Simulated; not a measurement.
# SiGeF (quartet): wB97M-V, B2PLYP, RPA-PBE over vertical spin and charge gaps and displaced geometries, cc-pVDZ

How well do these functionals follow the top wave-function level for SiGeF (quartet) over vertical spin and charge gaps and displaced geometries?

Program: an electronic-structure code, Gaussian basis. Level of theory: cc-pVDZ, all electrons in the functionals, frozen cores in the correlation of double hybrids and RPA. These are calculated values, not measurements.

Plan: wB97M-V, B2PLYP, RPA-PBE, at charge 0, quartet; charge 0, doublet; charge 0, sextet; charge 1, triplet; charge 1, quintet; displaced geometry v1; displaced geometry v2.

39 further runs of the same task are left out: 10 for a known fault of the program, 14 that didn't finish, 15 set aside as unsound or not needed.

## (1) What is computed

The geometry is a PBE0/def2-TZVP stationary point (not a proven minimum). No spin-orbit coupling is included. The filled d shell of Ge may be among the frozen orbitals whatever the setting's name suggests; the logs give the count.

3 atoms, charge 0, spin multiplicity 4.

Atoms are counted from 1 here; the program's logs count them from 0.

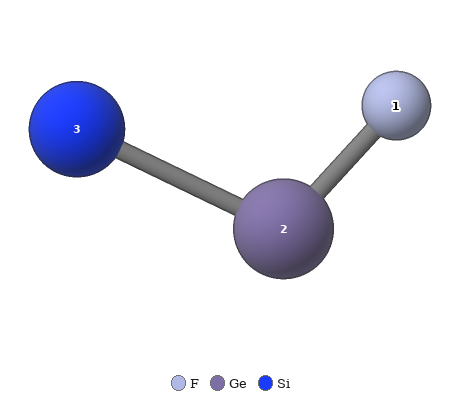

The structure; fluorine light blue, germanium purple, silicon blue; atoms are numbered from 1 in the order of the file.

No dispersion term is added; wB97M-V holds VV10 nonlocal correlation.

The geometry shown and the zero of energy belong to the point charge 0, quartet. The yardstick, UCCSDT(Q), and other wave-function levels (R restricted, U unrestricted, valence and pair active spaces) come from earlier runs.

## (2) wB97M-V, charge 0, quartet

Contents of in.yaml:

```yaml
crystal:
  periodic: [false, false, false]
  atoms:
    - {symbol: F, position_ang: [0.000000, -1.068183, 1.360686]}
    - {symbol: Ge, position_ang: [0.000000, 0.397053, 0.388067]}
    - {symbol: Si, position_ang: [0.000000, -0.304362, -1.924126]}
basis:
  gaussian: {orbitals: cc-pVDZ}
magnetization: {spin_polarized: true, initial_magnetization: 3}
hamiltonian: {xc: {name: wB97M-V}}
output: {forces: true, orbitals: {seedname: orbitals}}
```

The run is started by

```
> dft run in.yaml --threads 1 --pin off --events-out ev --progress --plain --max-ram 2393MiB
```

What it wrote, cut to the lines that bear on the results:

```text
Functional definition: wB97M-V
  name "wB97M-V"
  cite "Mardirossian & Head-Gordon, J. Chem. Phys. 144, 214110 (2016) doi:10.1063/1.4952647"
  cite "Becke, J. Chem. Phys. 107, 8554 (1997) doi:10.1063/1.475007"
  cite "Vydrov & Van Voorhis, J. Chem. Phys. 133, 244103 (2010) doi:10.1063/1.3521275"
  # Of w^i u^j: cxij and so on, Table III.
[...]
  gx(w, u) = 1 - cx + cx01*u + cx10*w
  gss(w, u) = css00 + css04*u^4 + css10*w + css20*w^2 + css43*w^4*u^3
  gos(w, u) = cos00 + cos10*w + (cos20 + cos21*u)*w^2 + (cos60 + cos61*u)*w^6
[...]
      + integral(e_c_pw_mod_opposite_spin*gos(b97_w_opposite, b97_u_opposite)) + vv10(b, c)
645 factors; integrals over basis functions are off by at most 6.8e-4 eV
166 factors; integrals over basis functions are off by at most 7.9e-6 eV
[...]
mean field -67105.66659500 eV, -2466.0877615116 hartree, gradient 2.8e-5 eV, S^2 3.755313; 1 other end points of the search recorded, 0 dependent functions left out
[...]
reference -67105.66662529 eV, -2466.0877626249 hartree; 29, 26 occupied and 30, 33 virtual orbitals, 645 factors
Total energy: -67105.66662529 eV, -2466.0877626249 hartree
Atom 0 at     0.000000    -1.068183     1.360686 Å, force     0.000000    -0.343886     0.223233 eV/Å
Atom 1 at     0.000000     0.397053     0.388067 Å, force    -0.000000     0.372285    -0.140135 eV/Å
Atom 2 at     0.000000    -0.304362    -1.924126 Å, force    -0.000000    -0.028399    -0.083097 eV/Å
Dipole moment:     0.000000     0.345343    -0.110320 e Å
```

It took 17 s on 1 thread of Arm Neoverse V2, shared host.

From the report: ⟨S²⟩ of the determinant 3.755 (pure quartet: 3.75).

## (3) wB97M-V, charge 0, doublet

Changes to in.yaml since step 2:

```diff
@@ -8,4 +8,4 @@
   gaussian: {orbitals: cc-pVDZ}
-magnetization: {spin_polarized: true, initial_magnetization: 3}
+magnetization: {spin_polarized: true, initial_magnetization: 1}
 hamiltonian: {xc: {name: wB97M-V}}
-output: {forces: true, orbitals: {seedname: orbitals}}
+output: {orbitals: {seedname: orbitals}}
```

Launched as before.

What it wrote, cut to the lines that bear on the results:

```text
Functional definition: wB97M-V
  name "wB97M-V"
  cite "Mardirossian & Head-Gordon, J. Chem. Phys. 144, 214110 (2016) doi:10.1063/1.4952647"
  cite "Becke, J. Chem. Phys. 107, 8554 (1997) doi:10.1063/1.475007"
  cite "Vydrov & Van Voorhis, J. Chem. Phys. 133, 244103 (2010) doi:10.1063/1.3521275"
  # Of w^i u^j: cxij and so on, Table III.
[...]
  gx(w, u) = 1 - cx + cx01*u + cx10*w
  gss(w, u) = css00 + css04*u^4 + css10*w + css20*w^2 + css43*w^4*u^3
  gos(w, u) = cos00 + cos10*w + (cos20 + cos21*u)*w^2 + (cos60 + cos61*u)*w^6
[...]
      + integral(e_c_pw_mod_opposite_spin*gos(b97_w_opposite, b97_u_opposite)) + vv10(b, c)
645 factors; integrals over basis functions are off by at most 6.8e-4 eV
166 factors; integrals over basis functions are off by at most 7.9e-6 eV
[...]
mean field -67105.65166072 eV, -2466.0872126872 hartree, gradient 5.2e-6 eV, S^2 0.957472; 4 other end points of the search recorded, 0 dependent functions left out
reference -67105.65169188 eV, -2466.0872138321 hartree; 28, 27 occupied and 31, 32 virtual orbitals, 645 factors
Total energy: -67105.65169188 eV, -2466.0872138321 hartree
```

Wall time 33 s (1 thread of Arm Neoverse V2, shared host).

From the report: ⟨S²⟩ of the determinant 0.957 (pure doublet: 0.75).

From charge 0, quartet: +0.015 eV.

## (4) wB97M-V, charge 0, sextet

Changes to in.yaml since step 3:

```diff
@@ -8,4 +8,4 @@
   gaussian: {orbitals: cc-pVDZ}
-magnetization: {spin_polarized: true, initial_magnetization: 1}
+magnetization: {spin_polarized: true, initial_magnetization: 5}
 hamiltonian: {xc: {name: wB97M-V}}
-output: {orbitals: {seedname: orbitals}}
+output: {forces: true, orbitals: {seedname: orbitals}}
```

The command is unchanged.

What it wrote, cut to the lines that bear on the results:

```text
Functional definition: wB97M-V
  name "wB97M-V"
  cite "Mardirossian & Head-Gordon, J. Chem. Phys. 144, 214110 (2016) doi:10.1063/1.4952647"
  cite "Becke, J. Chem. Phys. 107, 8554 (1997) doi:10.1063/1.475007"
  cite "Vydrov & Van Voorhis, J. Chem. Phys. 133, 244103 (2010) doi:10.1063/1.3521275"
  # Of w^i u^j: cxij and so on, Table III.
[...]
  gx(w, u) = 1 - cx + cx01*u + cx10*w
  gss(w, u) = css00 + css04*u^4 + css10*w + css20*w^2 + css43*w^4*u^3
  gos(w, u) = cos00 + cos10*w + (cos20 + cos21*u)*w^2 + (cos60 + cos61*u)*w^6
[...]
      + integral(e_c_pw_mod_opposite_spin*gos(b97_w_opposite, b97_u_opposite)) + vv10(b, c)
645 factors; integrals over basis functions are off by at most 6.8e-4 eV
166 factors; integrals over basis functions are off by at most 7.9e-6 eV
[...]
mean field -67101.29830959 eV, -2465.9272299837 hartree, gradient 8.8e-5 eV, S^2 8.752603; 0 other end points of the search recorded, 0 dependent functions left out
[...]
reference -67101.29833939 eV, -2465.9272310791 hartree; 30, 25 occupied and 29, 34 virtual orbitals, 645 factors
Total energy: -67101.29833939 eV, -2465.9272310791 hartree
Atom 0 at     0.000000    -1.068183     1.360686 Å, force     0.000000    -0.322150     0.427189 eV/Å
Atom 1 at     0.000000     0.397053     0.388067 Å, force    -0.000000     0.153753    -0.536656 eV/Å
Atom 2 at     0.000000    -0.304362    -1.924126 Å, force    -0.000000     0.168397     0.109467 eV/Å
Dipole moment:     0.000000     0.329629    -0.181995 e Å
```

Run time: 16 s. Hardware: 1 thread of Arm Neoverse V2, shared host.

From the report: ⟨S²⟩ of the determinant 8.753 (pure sextet: 8.75).

From charge 0, quartet: +4.368 eV.

## (5) wB97M-V, charge 1, triplet

Changes to in.yaml since step 4:

```diff
@@ -8,4 +8,5 @@
   gaussian: {orbitals: cc-pVDZ}
-magnetization: {spin_polarized: true, initial_magnetization: 5}
+total_charge: 1
+magnetization: {spin_polarized: true, initial_magnetization: 2}
 hamiltonian: {xc: {name: wB97M-V}}
-output: {forces: true, orbitals: {seedname: orbitals}}
+output: {orbitals: {seedname: orbitals}}
```

Same command.

What it wrote, cut to the lines that bear on the results:

```text
Functional definition: wB97M-V
  name "wB97M-V"
  cite "Mardirossian & Head-Gordon, J. Chem. Phys. 144, 214110 (2016) doi:10.1063/1.4952647"
  cite "Becke, J. Chem. Phys. 107, 8554 (1997) doi:10.1063/1.475007"
  cite "Vydrov & Van Voorhis, J. Chem. Phys. 133, 244103 (2010) doi:10.1063/1.3521275"
  # Of w^i u^j: cxij and so on, Table III.
[...]
  gx(w, u) = 1 - cx + cx01*u + cx10*w
  gss(w, u) = css00 + css04*u^4 + css10*w + css20*w^2 + css43*w^4*u^3
  gos(w, u) = cos00 + cos10*w + (cos20 + cos21*u)*w^2 + (cos60 + cos61*u)*w^6
[...]
      + integral(e_c_pw_mod_opposite_spin*gos(b97_w_opposite, b97_u_opposite)) + vv10(b, c)
645 factors; integrals over basis functions are off by at most 6.8e-4 eV
166 factors; integrals over basis functions are off by at most 7.9e-6 eV
[...]
mean field -67098.00625875 eV, -2465.8062493469 hartree, gradient 1.9e-5 eV, S^2 2.009051; 3 other end points of the search recorded, 0 dependent functions left out
reference -67098.00629086 eV, -2465.8062505269 hartree; 28, 26 occupied and 31, 33 virtual orbitals, 645 factors
Total energy: -67098.00629086 eV, -2465.8062505269 hartree
```

Run time: 21 s. Hardware: 1 thread of Arm Neoverse V2, shared host.

From the report: ⟨S²⟩ of the determinant 2.009 (pure triplet: 2.00).

From charge 0, quartet: +7.660 eV.

## (6) wB97M-V, charge 1, quintet

Changes to in.yaml since step 5:

```diff
@@ -9,3 +9,3 @@
 total_charge: 1
-magnetization: {spin_polarized: true, initial_magnetization: 2}
+magnetization: {spin_polarized: true, initial_magnetization: 4}
 hamiltonian: {xc: {name: wB97M-V}}
```

Same command.

What it wrote, cut to the lines that bear on the results:

```text
Functional definition: wB97M-V
  name "wB97M-V"
  cite "Mardirossian & Head-Gordon, J. Chem. Phys. 144, 214110 (2016) doi:10.1063/1.4952647"
  cite "Becke, J. Chem. Phys. 107, 8554 (1997) doi:10.1063/1.475007"
  cite "Vydrov & Van Voorhis, J. Chem. Phys. 133, 244103 (2010) doi:10.1063/1.3521275"
  # Of w^i u^j: cxij and so on, Table III.
[...]
  gx(w, u) = 1 - cx + cx01*u + cx10*w
  gss(w, u) = css00 + css04*u^4 + css10*w + css20*w^2 + css43*w^4*u^3
  gos(w, u) = cos00 + cos10*w + (cos20 + cos21*u)*w^2 + (cos60 + cos61*u)*w^6
[...]
      + integral(e_c_pw_mod_opposite_spin*gos(b97_w_opposite, b97_u_opposite)) + vv10(b, c)
645 factors; integrals over basis functions are off by at most 6.8e-4 eV
166 factors; integrals over basis functions are off by at most 7.9e-6 eV
[...]
mean field -67094.62159892 eV, -2465.6818653924 hartree, gradient 6.0e-6 eV, S^2 6.003668; 3 other end points of the search recorded, 0 dependent functions left out
reference -67094.62163024 eV, -2465.6818665432 hartree; 29, 25 occupied and 30, 34 virtual orbitals, 645 factors
Total energy: -67094.62163024 eV, -2465.6818665432 hartree
```

Run time: 20 s. Hardware: 1 thread of Arm Neoverse V2, shared host.

From the report: ⟨S²⟩ of the determinant 6.004 (pure quintet: 6.00).

From charge 0, quartet: +11.045 eV.

## (7) wB97M-V, displaced geometry v1

Contents of in.yaml:

```yaml
crystal:
  periodic: [false, false, false]
  atoms:
    - {symbol: F, position_ang: [-0.010551, -1.068515, 1.380066]}
    - {symbol: Ge, position_ang: [-0.011384, 0.380578, 0.396294]}
    - {symbol: Si, position_ang: [0.036580, -0.261527, -1.958513]}
basis:
  gaussian: {orbitals: cc-pVDZ}
magnetization: {spin_polarized: true, initial_magnetization: 3}
hamiltonian: {xc: {name: wB97M-V}}
output: {forces: true, orbitals: {seedname: orbitals}}
```

Launched as before.

What it wrote, cut to the lines that bear on the results:

```text
Functional definition: wB97M-V
  name "wB97M-V"
  cite "Mardirossian & Head-Gordon, J. Chem. Phys. 144, 214110 (2016) doi:10.1063/1.4952647"
  cite "Becke, J. Chem. Phys. 107, 8554 (1997) doi:10.1063/1.475007"
  cite "Vydrov & Van Voorhis, J. Chem. Phys. 133, 244103 (2010) doi:10.1063/1.3521275"
  # Of w^i u^j: cxij and so on, Table III.
[...]
  gx(w, u) = 1 - cx + cx01*u + cx10*w
  gss(w, u) = css00 + css04*u^4 + css10*w + css20*w^2 + css43*w^4*u^3
  gos(w, u) = cos00 + cos10*w + (cos20 + cos21*u)*w^2 + (cos60 + cos61*u)*w^6
[...]
      + integral(e_c_pw_mod_opposite_spin*gos(b97_w_opposite, b97_u_opposite)) + vv10(b, c)
645 factors; integrals over basis functions are off by at most 7.3e-4 eV
166 factors; integrals over basis functions are off by at most 8.2e-6 eV
[...]
mean field -67105.66078633 eV, -2466.0875480472 hartree, gradient 8.5e-5 eV, S^2 3.755363; 2 other end points of the search recorded, 0 dependent functions left out
[...]
reference -67105.66081668 eV, -2466.0875491624 hartree; 29, 26 occupied and 30, 33 virtual orbitals, 645 factors
Total energy: -67105.66081668 eV, -2466.0875491624 hartree
Atom 0 at    -0.010551    -1.068515     1.380066 Å, force     0.001429    -0.518188     0.285453 eV/Å
Atom 1 at    -0.011384     0.380578     0.396294 Å, force     0.000267     0.529659    -0.393094 eV/Å
Atom 2 at     0.036580    -0.261527    -1.958513 Å, force    -0.001696    -0.011471     0.107641 eV/Å
Dipole moment:    -0.002416     0.336888    -0.098393 e Å
```

Wall time 17 s (1 thread of Arm Neoverse V2, shared host).

From the report: ⟨S²⟩ of the determinant 3.755 (pure quartet: 3.75).

From charge 0, quartet: +0.006 eV.

## (8) wB97M-V, displaced geometry v2

Contents of in.yaml:

```yaml
crystal:
  periodic: [false, false, false]
  atoms:
    - {symbol: F, position_ang: [0.120737, -1.067622, 1.352851]}
    - {symbol: Ge, position_ang: [-0.044137, 0.405988, 0.391826]}
    - {symbol: Si, position_ang: [0.032483, -0.327851, -1.928548]}
basis:
  gaussian: {orbitals: cc-pVDZ}
magnetization: {spin_polarized: true, initial_magnetization: 3}
hamiltonian: {xc: {name: wB97M-V}}
output: {forces: true, orbitals: {seedname: orbitals}}
```

Same command.

What it wrote, cut to the lines that bear on the results:

```text
Functional definition: wB97M-V
  name "wB97M-V"
  cite "Mardirossian & Head-Gordon, J. Chem. Phys. 144, 214110 (2016) doi:10.1063/1.4952647"
  cite "Becke, J. Chem. Phys. 107, 8554 (1997) doi:10.1063/1.475007"
  cite "Vydrov & Van Voorhis, J. Chem. Phys. 133, 244103 (2010) doi:10.1063/1.3521275"
  # Of w^i u^j: cxij and so on, Table III.
[...]
  gx(w, u) = 1 - cx + cx01*u + cx10*w
  gss(w, u) = css00 + css04*u^4 + css10*w + css20*w^2 + css43*w^4*u^3
  gos(w, u) = cos00 + cos10*w + (cos20 + cos21*u)*w^2 + (cos60 + cos61*u)*w^6
[...]
      + integral(e_c_pw_mod_opposite_spin*gos(b97_w_opposite, b97_u_opposite)) + vv10(b, c)
645 factors; integrals over basis functions are off by at most 7.0e-4 eV
166 factors; integrals over basis functions are off by at most 7.9e-6 eV
[...]
mean field -67105.66896222 eV, -2466.0878485053 hartree, gradient 3.1e-5 eV, S^2 3.755391; 1 other end points of the search recorded, 0 dependent functions left out
[...]
reference -67105.66899254 eV, -2466.0878496199 hartree; 29, 26 occupied and 30, 33 virtual orbitals, 645 factors
Total energy: -67105.66899254 eV, -2466.0878496199 hartree
Atom 0 at     0.120737    -1.067622     1.352851 Å, force     0.015120    -0.134670     0.114670 eV/Å
Atom 1 at    -0.044137     0.405988     0.391826 Å, force    -0.011791     0.103795    -0.158385 eV/Å
Atom 2 at     0.032483    -0.327851    -1.928548 Å, force    -0.003329     0.030875     0.043716 eV/Å
Dipole moment:    -0.039243     0.352835    -0.110985 e Å
```

It took 17 s on 1 thread of Arm Neoverse V2, shared host.

From the report: ⟨S²⟩ of the determinant 3.755 (pure quartet: 3.75).

From charge 0, quartet: -0.002 eV.

## (9) B2PLYP, charge 0, quartet

Contents of in.yaml:

```yaml
crystal:
  periodic: [false, false, false]
  atoms:
    - {symbol: F, position_ang: [0.000000, -1.068183, 1.360686]}
    - {symbol: Ge, position_ang: [0.000000, 0.397053, 0.388067]}
    - {symbol: Si, position_ang: [0.000000, -0.304362, -1.924126]}
basis:
  gaussian: {orbitals: cc-pVDZ}
magnetization: {spin_polarized: true, initial_magnetization: 3}
hamiltonian: {xc: {name: B2PLYP}}
correlation: {electrons: outside_noble_gas}
```

The command is unchanged.

What it wrote, cut to the lines that bear on the results:

```text
Functional definition: B2PLYP
  name "B2PLYP"
  cite "Grimme, J. Chem. Phys. 124, 034108 (2006) doi:10.1063/1.2148954"
  cite "Becke, Phys. Rev. A 38, 3098 (1988) doi:10.1103/PhysRevA.38.3098"
  cite "Lee, Yang & Parr, Phys. Rev. B 37, 785 (1988) doi:10.1103/PhysRevB.37.785"
[...]
645 factors; integrals over basis functions are off by at most 6.8e-4 eV
[...]
mean field -67090.39509012 eV, -2465.5265440588 hartree, gradient 6.1e-6 eV, S^2 3.757130; 0 other end points of the search recorded, 0 dependent functions left out
20 core orbitals not correlated: weight in the atoms' cores, before any rotation towards them, 0.945 or more for the frozen orbitals, at most 0.054 for the correlated occupied ones
reference -67090.39520966 eV, -2465.5265484519 hartree; 9, 6 occupied and 30, 33 virtual orbitals, 645 factors
second order -10.79582833 eV of doubles, -0.00000000 eV of singles
Total energy: -67093.31008331 eV, -2465.6336680828 hartree
```

Run time: 4.2 s. Hardware: 1 thread of Arm Neoverse V2, shared host.

From the report: ⟨S²⟩ of the determinant 3.757 (pure quartet: 3.75).

## (10) B2PLYP, charge 0, doublet

Changes to in.yaml since step 9:

```diff
@@ -8,3 +8,3 @@
   gaussian: {orbitals: cc-pVDZ}
-magnetization: {spin_polarized: true, initial_magnetization: 3}
+magnetization: {spin_polarized: true, initial_magnetization: 1}
 hamiltonian: {xc: {name: B2PLYP}}
```

The command is unchanged.

What it wrote, cut to the lines that bear on the results:

```text
Functional definition: B2PLYP
  name "B2PLYP"
  cite "Grimme, J. Chem. Phys. 124, 034108 (2006) doi:10.1063/1.2148954"
  cite "Becke, Phys. Rev. A 38, 3098 (1988) doi:10.1103/PhysRevA.38.3098"
  cite "Lee, Yang & Parr, Phys. Rev. B 37, 785 (1988) doi:10.1103/PhysRevB.37.785"
[...]
645 factors; integrals over basis functions are off by at most 6.8e-4 eV
[...]
mean field -67090.37524669 eV, -2465.5258148262 hartree, gradient 4.1e-6 eV, S^2 1.398922; 16 other end points of the search recorded, 0 dependent functions left out
20 core orbitals not correlated: weight in the atoms' cores, before any rotation towards them, 0.945 or more for the frozen orbitals, at most 0.058 for the correlated occupied ones
reference -67090.37536582 eV, -2465.5258192040 hartree; 8, 7 occupied and 31, 32 virtual orbitals, 645 factors
second order -10.59229153 eV of doubles, -0.00000000 eV of singles
Total energy: -67093.23528453 eV, -2465.6309192782 hartree
```

It took 40 s on 1 thread of Arm Neoverse V2, shared host.

From the report: ⟨S²⟩ of the determinant 1.399 (pure doublet: 0.75). The determinant is far from a pure spin state, so its energy mixes those of several spin states (harmless only where they are near-degenerate, as at dissociation).

From charge 0, quartet: +0.075 eV.

## (11) B2PLYP, charge 0, sextet

Changes to in.yaml since step 10:

```diff
@@ -8,3 +8,3 @@
   gaussian: {orbitals: cc-pVDZ}
-magnetization: {spin_polarized: true, initial_magnetization: 1}
+magnetization: {spin_polarized: true, initial_magnetization: 5}
 hamiltonian: {xc: {name: B2PLYP}}
```

The command is unchanged.

What it wrote, cut to the lines that bear on the results:

```text
Functional definition: B2PLYP
  name "B2PLYP"
  cite "Grimme, J. Chem. Phys. 124, 034108 (2006) doi:10.1063/1.2148954"
  cite "Becke, Phys. Rev. A 38, 3098 (1988) doi:10.1103/PhysRevA.38.3098"
  cite "Lee, Yang & Parr, Phys. Rev. B 37, 785 (1988) doi:10.1103/PhysRevB.37.785"
[...]
645 factors; integrals over basis functions are off by at most 6.8e-4 eV
[...]
mean field -67086.48125777 eV, -2465.3827133729 hartree, gradient 1.7e-6 eV, S^2 8.754536; 0 other end points of the search recorded, 0 dependent functions left out
20 core orbitals not correlated: weight in the atoms' cores, before any rotation towards them, 0.941 or more for the frozen orbitals, at most 0.058 for the correlated occupied ones
reference -67086.48137776 eV, -2465.3827177822 hartree; 10, 5 occupied and 29, 34 virtual orbitals, 645 factors
second order -9.60512847 eV of doubles, -0.00000000 eV of singles
Total energy: -67089.07476244 eV, -2465.4780229116 hartree
```

It took 4.3 s on 1 thread of Arm Neoverse V2, shared host.

From the report: ⟨S²⟩ of the determinant 8.755 (pure sextet: 8.75).

From charge 0, quartet: +4.235 eV.

## (12) B2PLYP, charge 1, triplet

Changes to in.yaml since step 11:

```diff
@@ -8,3 +8,4 @@
   gaussian: {orbitals: cc-pVDZ}
-magnetization: {spin_polarized: true, initial_magnetization: 5}
+total_charge: 1
+magnetization: {spin_polarized: true, initial_magnetization: 2}
 hamiltonian: {xc: {name: B2PLYP}}
```

The command is unchanged.

What it wrote, cut to the lines that bear on the results:

```text
Functional definition: B2PLYP
  name "B2PLYP"
  cite "Grimme, J. Chem. Phys. 124, 034108 (2006) doi:10.1063/1.2148954"
  cite "Becke, Phys. Rev. A 38, 3098 (1988) doi:10.1103/PhysRevA.38.3098"
  cite "Lee, Yang & Parr, Phys. Rev. B 37, 785 (1988) doi:10.1103/PhysRevB.37.785"
[...]
645 factors; integrals over basis functions are off by at most 6.8e-4 eV
[...]
mean field -67082.81093733 eV, -2465.2478315846 hartree, gradient 5.4e-6 eV, S^2 2.019364; 4 other end points of the search recorded, 0 dependent functions left out
20 core orbitals not correlated: weight in the atoms' cores, before any rotation towards them, 0.961 or more for the frozen orbitals, at most 0.039 for the correlated occupied ones
reference -67082.81105996 eV, -2465.2478360909 hartree; 8, 6 occupied and 31, 33 virtual orbitals, 645 factors
second order -10.41871573 eV of doubles, -0.00000000 eV of singles
Total energy: -67085.62411320 eV, -2465.3512138909 hartree
```

It took 8 s on 1 thread of Arm Neoverse V2, shared host.

From the report: ⟨S²⟩ of the determinant 2.019 (pure triplet: 2.00).

From charge 0, quartet: +7.686 eV.

(Continued in part 2 of 2.)
